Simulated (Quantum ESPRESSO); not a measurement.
# Infrared spectrum of LiCl from first principles

LiCl, hexagonal, space group P6₃mc (No. 186), with a = 3.800 Å and c = 6.038 Å. The modes were computed with LDA in Quantum ESPRESSO, at the computed lattice constants. Each line is drawn with a width of 6 cm⁻¹, chosen for the plot; the lines are those of transverse modes, and the longitudinal ones of polar modes lie higher.

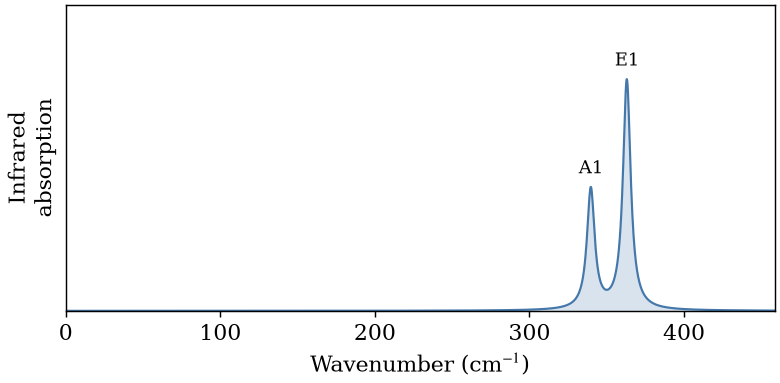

**At which wavenumber is the strongest infrared line?** 363.0 cm⁻¹.

**How many lines does the infrared spectrum show, counting those above 3 % of the strongest?** Two, although there are 9 optical modes at the zone centre.

| frequency (cm⁻¹) | modes | infrared (strongest = 100) |
| --- | --- | --- |
| 70.6 | 2 | 0 |
| 191.1 | 1 | 0 |
| 339.7 | 1 | 52 |
| 359.6 | 2 | 0 |
| 363.0 | 2 | 100 |
| 391.6 | 1 | 0 |

This is not the usual form of LiCl, which has the space group Fm3̄m.

Measured cost of this study's runs, whether or not they are used above (LDA, LiCl, 4 atoms, k-mesh 6×6×4, cutoff 96 Ry), on shared hosts:

| program | run | hardware | wall time |
| --- | --- | --- | --- |
| Quantum ESPRESSO's pw.x | SCF | 4 MPI ranks of Arm Neoverse N1 | 22 s |
| Quantum ESPRESSO's ph.x | phonons by linear response | 4 MPI ranks of Arm Neoverse N1 | 9 min |
| Quantum ESPRESSO's dynmat.x | zone-centre modes, IR and Raman | 1 thread of Arm Neoverse N1 | 0.49 s |

Each time is that of one step. Some steps read the files of earlier runs, which need not all be listed here.

[This study's Quantum ESPRESSO runs used version 7.5.]
